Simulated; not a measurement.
# Sn on the Mg site in MgO: how the atoms around it move

Sn on the Mg site in MgO, a crystal with space group Fm3̄m: charge state +2, in a supercell of 54 atoms. The atoms were relaxed with r²SCAN.

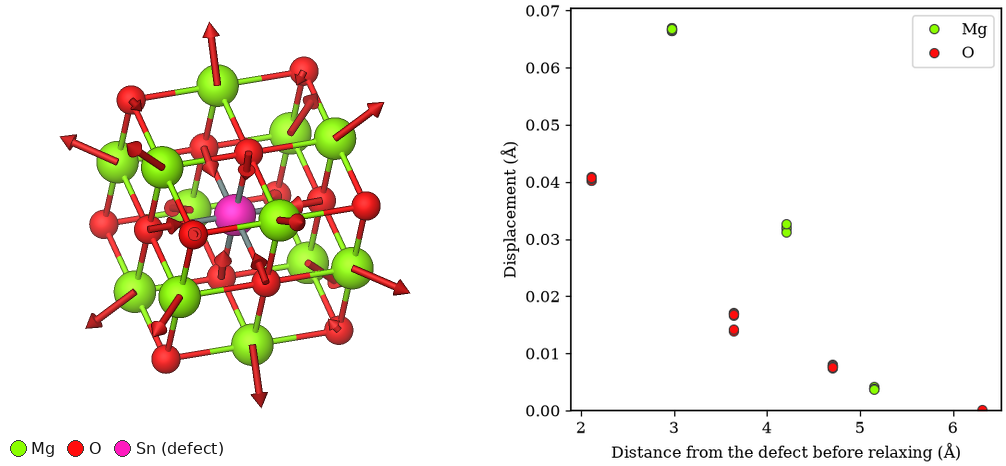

Left: the surroundings of the defect before relaxing, with arrows 22 times as long as the displacements. Right: how far each other atom moves.

The nearest neighbours of the Sn atom are six O. Their distance from it shrinks from 2.10 to 2.06 Å on average. The largest displacement of another atom is 0.07 Å; beyond 4.5 Å, half the shortest distance between a defect and its periodic image, no atom moves by more than 0.01 Å.

The run (relaxation of atoms, r2SCAN, Mg26SnO27, 54 atoms, charge +2, k-mesh 1×1×1, cutoff 500 eV) took 80 s on 4 threads of Arm Neoverse V1, shared host.
